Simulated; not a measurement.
## Geometry relaxation, with input and output: Zr$_{24}$BN$_{16}$ (part 1 of 4)

The run: geometry relaxation of Zr$_{24}$BN$_{16}$ (defect cell, 41 atoms in the cell). Method and program: DFT PBE, scalar-relativistic, plane waves, PAW, spin-polarised.

The structure derives from a Materials Project entry. Figures and captions count atoms from 1; the log counts them from 0 in places.

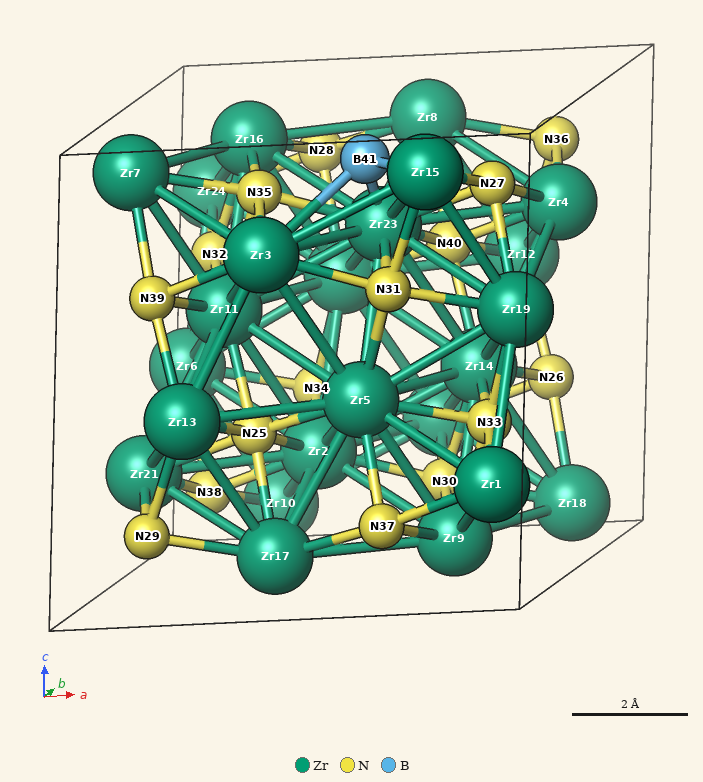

Figure 1. The structure as given in the input (ball-and-stick view of the cell of the calculation, seen slightly off an axis; atoms are numbered from 1 in the order of the input). An atom can appear more than once, as a periodic image.

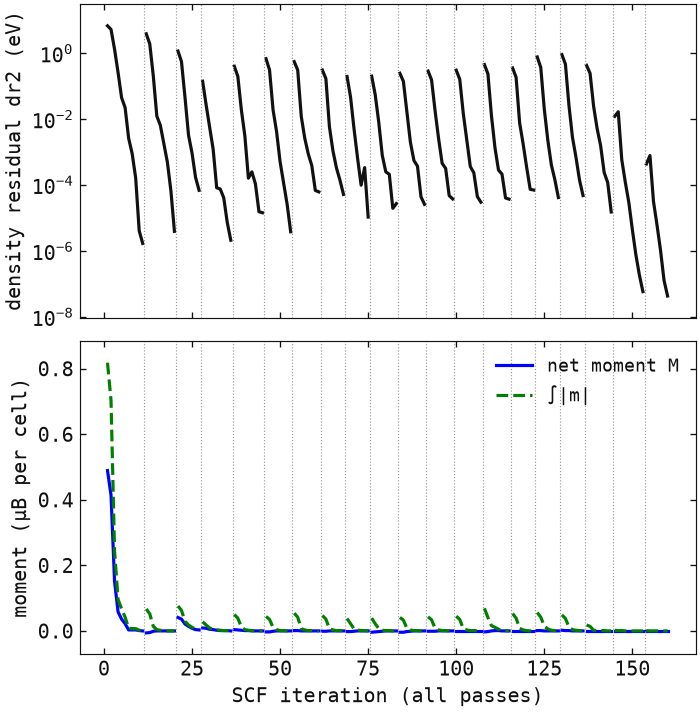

Figure 2. Convergence of the self-consistent field: density residual dr2 and magnetic moment against the SCF iteration. The dotted lines part the SCF passes of the relaxation: geometry steps, rejected trials and re-solves on a re-selected basis. The 20 passes take 7 to 11 iterations each, 160 in all. The net moment goes from 0.5 to 0.0 μB per cell, and ∫|m| falls to zero.

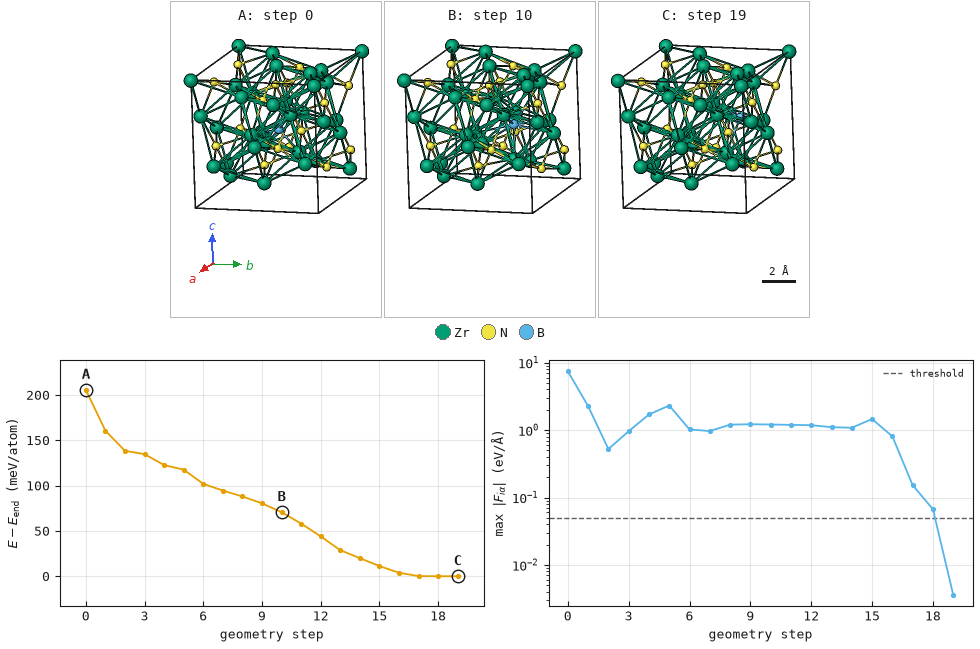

Figure 3. Frames of the relaxation (ball-and-stick view of the cell of the calculation (origin shifted), seen slightly off an axis) above the curves, on which the letters mark them (the first geometry is step 0 here and step 1 in the log).

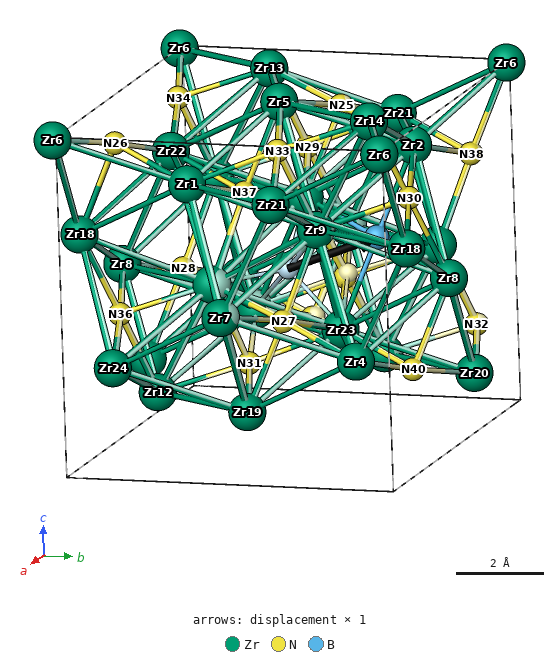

Figure 4. Start (faint) and end (solid) with the displacements as black arrows, at true length (ball-and-stick view of the cell of the calculation (origin shifted), seen slightly off an axis). The largest move is that of B41, 2.22 Å. By element the largest moves are B 2.22 Å, N 0.17 Å, Zr 0.11 Å. The lattice vectors keep their values. Among the contacts that change: Zr15–B41 1.845 → 3.962 Å, Zr2–B41 4.198 → 2.318 Å, Zr8–B41 4.171 → 2.318 Å, Zr3–B41 2.638 → 4.357 Å. New bonds form: Zr16–B41 (3.79 → 2.32 Å), Zr2–B41 (4.20 → 2.32 Å), Zr8–B41 (4.17 → 2.32 Å). Bonds break: Zr15–B41 (1.84 → 3.96 Å), Zr3–B41 (2.64 → 4.36 Å). Among the angles that change: Zr17–B41–Zr23 122.0° → 90.9°, Zr7–N35–Zr23 174.2° → 179.0°, Zr16–N35–Zr17 94.7° → 90.2°. The energy falls by 206 meV per atom in 19 geometry steps. Largest force component: 7.5 eV/Å at the start, 0.0036 eV/Å at the end. (Atoms are counted from 1 in the order of the input.)

These pictures come from the run below.

### Input file
```yaml
crystal:
  lattice:
    - [-5.650248, -3.262172, 5.235967]
    - [5.650248, -3.262172, 5.235967]
    - [0.0, 6.524345, 5.235967]
  atoms:
    - { symbol: Zr, position: [0.912601, 0.087399, 0.25] }
    - { symbol: Zr, position: [0.412601, 0.587399, 0.25] }
    - { symbol: Zr, position: [0.4115500959, 0.0826987673, 0.7560905815] }
    - { symbol: Zr, position: [0.912601, 0.587399, 0.75] }
    - { symbol: Zr, position: [0.587399, 0.25, 0.412601] }
    - { symbol: Zr, position: [0.087399, 0.75, 0.412601] }
    - { symbol: Zr, position: [0.087399, 0.25, 0.912601] }
    - { symbol: Zr, position: [0.587399, 0.75, 0.912601] }
    - { symbol: Zr, position: [0.7500270944, 0.4170912183, 0.0832838033] }
    - { symbol: Zr, position: [0.25, 0.912601, 0.087399] }
    - { symbol: Zr, position: [0.25, 0.412601, 0.587399] }
    - { symbol: Zr, position: [0.75, 0.912601, 0.587399] }
    - { symbol: Zr, position: [0.25, 0.087399, 0.412601] }
    - { symbol: Zr, position: [0.75, 0.587399, 0.412601] }
    - { symbol: Zr, position: [0.753838985, 0.0946459219, 0.9126304149], spin: 0.5 }
    - { symbol: Zr, position: [0.25, 0.587399, 0.912601] }
    - { symbol: Zr, position: [0.4131990846, 0.2472917125, 0.0921247456], spin: 0.5 }
    - { symbol: Zr, position: [0.912601, 0.75, 0.087399] }
    - { symbol: Zr, position: [0.912601, 0.25, 0.587399] }
    - { symbol: Zr, position: [0.412601, 0.75, 0.587399] }
    - { symbol: Zr, position: [0.087399, 0.412601, 0.25] }
    - { symbol: Zr, position: [0.587399, 0.912601, 0.25] }
    - { symbol: Zr, position: [0.5853676388, 0.4112518334, 0.7508025574], spin: 0.5 }
    - { symbol: Zr, position: [0.087399, 0.912601, 0.75] }
    - { symbol: "N", position: [0.338521, 0.338521, 0.338521] }
    - { symbol: "N", position: [0.838521, 0.838521, 0.338521] }
    - { symbol: "N", position: [0.8341661317, 0.3377056187, 0.8394098332] }
    - { symbol: "N", position: [0.338521, 0.838521, 0.838521] }
    - { symbol: "N", position: [0.161479, 0.161479, 0.161479] }
    - { symbol: "N", position: [0.661479, 0.661479, 0.161479] }
    - { symbol: "N", position: [0.6642582536, 0.1578917328, 0.6582615957] }
    - { symbol: "N", position: [0.161479, 0.661479, 0.661479] }
    - { symbol: "N", position: [0.838521, 0.338521, 0.338521] }
    - { symbol: "N", position: [0.338521, 0.838521, 0.338521] }
    - { symbol: "N", position: [0.3382125986, 0.3366417761, 0.8433139856] }
    - { symbol: "N", position: [0.838521, 0.838521, 0.838521] }
    - { symbol: "N", position: [0.6616868883, 0.1585318419, 0.1605567388] }
    - { symbol: "N", position: [0.161479, 0.661479, 0.161479] }
    - { symbol: "N", position: [0.161479, 0.161479, 0.661479] }
    - { symbol: "N", position: [0.661479, 0.661479, 0.661479] }
    - { symbol: B, position: [0.58428715, 0.2512319249, 0.9184959998], spin: 0.5 }
magnetization:
  spin_polarized: true
basis:
  ecutwfc: 420
  fft_grid_basis: typed
kpoints:
  mp_grid: { grid: [3, 3, 3] }
hamiltonian:
  xc: pbe
  pseudopotentials: { kind: paw }
scf:
  occupations: { method: gaussian, width: 0.05 }
output:
  forces: true
  stress: false
  eigenvalues: false
  bader: false
  write_density: false
  volumetric_format: npy
  populations: true
relax:
  adjacent_minimum: "off"
  max_steps: 30
  f_tol: 0.05
```

Launched with:
```bash
dft run input.yaml --threads 4 --pin off --max-ram 10240MiB --backend cpu --events-out ev --progress --plain --runs-dir out
```

### Output
```
settings of this run that can trade accuracy for cost: output.eigenvalues: false. Do not mix this run's numbers with those of runs without the same settings; the input reference describes each key
Engine: dft, x86_64-unknown-linux-gnu
Pseudopotentials: kind: paw
Pseudopotential: Zr, paw, valence charge 12, recommended cutoff 420 eV (normal), Zr.paw
Pseudopotential: N, paw, valence charge 5, recommended cutoff 420 eV (normal), N.paw
Pseudopotential: B, paw, valence charge 3, recommended cutoff 420 eV (normal), B.paw
Functional definition: PBE
  parameter kappa = 0.804
  parameter beta = 0.06672455060314922
  exchange = pbe_x(kappa = kappa, mu = beta*pi^2/3)
  correlation = pbe_c(beta = beta)
Crystal: 41 atoms, lattice volume = 579.059 Å³
Basis set: ecut = 420 eV, 11285 PW (Γ), exchange–correlation on 120×120×120 points (8 copies of the dense FFT grid, shifted against one another)
Bands: 228, of which v1, the nominal top of the filled ones, is band 186 counted from 1 (185 counted from 0)
Symmetry: 1 space group operations
Space group: P1 (ITA 1), of the structure as read, at distance tolerance 8.3e-5 Å
Magnetic group: BNS 1.1 (UNI 1), of the structure as read, at distance tolerance 8.3e-5 Å
k-points: 14 of 27 (time reversal used)
Non-local potential: Zr, projectors of the file, l = 0: 3, l = 1: 2, l = 2: 2, l = 3: 2
Non-local potential: N, projectors of the file, l = 0: 2, l = 1: 2, l = 2: 1
Non-local potential: B, projectors of the file, l = 0: 2, l = 1: 2, l = 2: 1
PAW form: soft (Blöchl's): semilocal exchange-correlation on the pseudo side does not see the compensation charge
PAW one-centre angular grid: Zr, 590 points (default); XC on 64 Gauss nodes
PAW one-centre angular grid: N, 110 points (default); XC on 64 Gauss nodes
PAW one-centre angular grid: B, 110 points (default); XC on 64 Gauss nodes
Initial density: superposition of atomic densities (chi_scale 0.1, normalization cell, long waves kept (reshape's long-wave potential 0.02 eV rms))
Starting moments: Σ|m| = 2 μB on 4 of 41 sites
Initial wavefunctions: pseudopotential atomic-orbital guess
Functional: x = pbe(κ = 0.804, μ = 0.2195149727645171), c = pbe(β = 0.06672455060314922)
iter 1 solved again at ethr=1.81e-3 eV; its pass at ethr=3.10e-3 eV (dr2=6.72e0 eV) is discarded
SCF iter   1: F=—  HF=-106754.192458 eV  |F-HF|=—  |Δ(HF+E_count)|=         —  Δρ=1.72e-2 (↑1.62e-2 ↓1.72e-2)  dr2=6.76e0  dr2_m=8.50e-2  M=0.489 μB ∫|m|=0.818 μB  β_m=0.30  ethr=1.81e-3  ⟨swp⟩=3.1  Hψ=31820  notcnv=0
Mixer restart at iter 1: flushing history
preconditioner: auto → Kerker (q_TF=auto, 2.533 Å⁻¹)  [metal: Δε(μ)=0.008 eV  Ē_g=16.936 eV  σ=0.050 eV  W_gap=0.09  n_scr=166 (ndim 8)  ℏωp=27.5 eV  f_vac=0.000  D(μ)=17.16/eV (n_scr^D=110)]
spin=Collinear: Kerker preconditioning applied to the charge; magnetization (m = ρ↑ − ρ↓) channel mixes plain (no charge-response kernel on spin).
SCF iter   2: F=—  HF=-106757.279877 eV  |F-HF|=—  |Δ(HF+E_count)|=    3.09e0  Δρ=1.40e-2 (↑1.28e-2 ↓1.40e-2)  dr2=5.25e0  dr2_m=4.86e-2  M=0.414 μB ∫|m|=0.703 μB  β_m=0.65  ethr=1.81e-3  ⟨swp⟩=2.0  Hψ=8995  notcnv=0
SCF iter   3: F=—  HF=-106761.124072 eV  |F-HF|=—  |Δ(HF+E_count)|=    3.84e0  Δρ=4.26e-3 (↑3.21e-3 ↓4.26e-3)  dr2=1.32e0  dr2_m=3.32e-3  M=0.151 μB ∫|m|=0.244 μB  β_m=0.82  ethr=1.42e-3  ⟨swp⟩=3.6  Hψ=12612  notcnv=0  defer=467
SCF iter   4: F=—  HF=-106760.950793 eV  |F-HF|=—  |Δ(HF+E_count)|=   1.73e-1  Δρ=3.06e-3 (↑3.06e-3 ↓2.98e-3)  dr2=2.58e-1  dr2_m=1.33e-4  M=0.058 μB ∫|m|=0.096 μB  β_m=0.70  ethr=3.57e-4  ⟨swp⟩=2.6  Hψ=9704  notcnv=0  defer=927
SCF iter   5: F=—  HF=-106761.027016 eV  |F-HF|=—  |Δ(HF+E_count)|=         —  Δρ=1.16e-3 (↑1.16e-3 ↓8.47e-4)  dr2=4.45e-2  dr2_m=2.80e-4  M=0.036 μB ∫|m|=0.067 μB  β_m=0.70  ethr=6.96e-5  ⟨swp⟩=2.0  Hψ=9153  notcnv=0  defer=927
Mixer restart at iter 5: flushing history
SCF iter   6: F=—  HF=-106761.052296 eV  |F-HF|=—  |Δ(HF+E_count)|=   2.53e-2  Δρ=6.70e-4 (↑6.70e-4 ↓4.96e-4)  dr2=2.22e-2  dr2_m=7.30e-5  M=0.022 μB ∫|m|=0.042 μB  β_m=0.85  ethr=1.20e-5  ⟨swp⟩=2.0  Hψ=8444  notcnv=0  defer=927
SCF iter   7: F=—  HF=-106761.048718 eV  |F-HF|=—  |Δ(HF+E_count)|=   3.58e-3  Δρ=2.80e-4 (↑2.67e-4 ↓2.80e-4)  dr2=2.62e-3  dr2_m=1.05e-6  M=0.003 μB ∫|m|=0.008 μB  β_m=0.80  ethr=5.99e-6  ⟨swp⟩=2.9  Hψ=11071  notcnv=0  defer=927
SCF iter   8: F=—  HF=-106761.051483 eV  |F-HF|=—  |Δ(HF+E_count)|=   2.77e-3  Δρ=1.37e-4 (↑1.22e-4 ↓1.37e-4)  dr2=8.92e-4  dr2_m=8.50e-7  M=0.003 μB ∫|m|=0.007 μB  β_m=0.81  ethr=7.06e-7  ⟨swp⟩=2.0  Hψ=9601  notcnv=0  defer=923
SCF iter   9: F=—  HF=-106761.051807 eV  |F-HF|=—  |Δ(HF+E_count)|=   3.23e-4  Δρ=5.53e-5 (↑4.34e-5 ↓5.53e-5)  dr2=1.63e-4  dr2_m=7.66e-7  M=0.003 μB ∫|m|=0.007 μB  β_m=0.91  ethr=2.40e-7  ⟨swp⟩=2.0  Hψ=8453  notcnv=0  defer=923
SCF iter  10: F=—  HF=-106761.051799 eV  |F-HF|=—  |Δ(HF+E_count)|=   7.35e-6  Δρ=9.70e-6 (↑9.10e-6 ↓9.70e-6)  dr2=4.05e-6  dr2_m=2.14e-8  M=0.001 μB ∫|m|=0.002 μB  β_m=0.87  ethr=4.40e-8  ⟨swp⟩=2.0  Hψ=8456  notcnv=0  defer=924
SCF iter  11: F=-106761.051799 eV  HF=-106761.051800 eV  |F-HF|=1.43e-6  |Δ(HF+E_count)|=   1.07e-6  Δρ=6.34e-6 (↑5.21e-6 ↓6.34e-6)  dr2=1.68e-6  dr2_m=7.06e-9  M=0.000 μB ∫|m|=0.001 μB  ethr=1.09e-9  ⟨swp⟩=1.0  Hψ=15382  notcnv=0
WARN: the starting moments were not kept: the SCF closed with an absolute magnetisation of 7.8e-4 μB, where they sum to 2 μB in size (4 sites). That is at most 0.1 of that sum. Measured as dr2_m measures the in/out step, that magnetisation stands 5.8e-9 eV from none, at or under the dr2_threshold of 6.3e-5 eV: it is no larger than a step whose dr2_m would equal this threshold. The system may hold no moment; this SCF shows only that its start led to no more than that. To try another start: raise the starting moments (crystal.atoms[].spin, magnetization.per_species, magnetization.initial_magnetization, or on a non-collinear deck that types none of these the spinor_matrix: blocks that start its atoms; where the total moment is fixed, keep their sum and leave initial_magnetization as it is; typed ones take the place of any that the run laid by itself, positive ones on a crystal's lanthanoids without a Hubbard term where scf.initial_density.shell_occupations: [] is typed) or, if the notice of its spin-set hold's release reads "site moments contracting" or "site moments show no strong build", lengthen the hold (scf.mixing.spin_hold: { on: { confirm: 4 } }). Each may lead to a state that holds a moment. A second SCF, from the converged charge density, with the starting moments and any scf.initial_density.shell_occupations laid on it anew, would have followed, and was not run: the deck does not ask for one (magnetization.retry_lost_moments is false, the default). To let it run, set magnetization.retry_lost_moments: true and run the deck again, where that key's refused combinations let it; where memory then withholds it, that run's warning says so.
SCF 1 converged in 11 iterations: F = -106761.051799 eV  dr2 = 1.68e-6
  greatest PAW one-centre occupation: 0.996 electrons in one spin orbital (limit 2), on the Zr atom at site 14 (counted from 0), in its partial waves of l = 0
relax step   1: F+E_penalty+E_count = -106761.05179879 eV  Δ(F+E_penalty+E_count) = +0.000e0 eV  max|allowed force component| = 7.475e0 eV/Å  Δτ_max = 0.0000 Å  (11 SCF iters, dr2 threshold 6.25e-5 eV, accepted)
Initial density: handed on by an earlier stage of this run
Starting moments: Σ|m| = 2 μB on 4 of 41 sites; this step starts from the density that it was given
Initial wavefunctions: those handed on with the density
iter 1 solved again at ethr=1.04e-3 eV; its pass at ethr=3.10e-3 eV (dr2=3.85e0 eV) is discarded
```
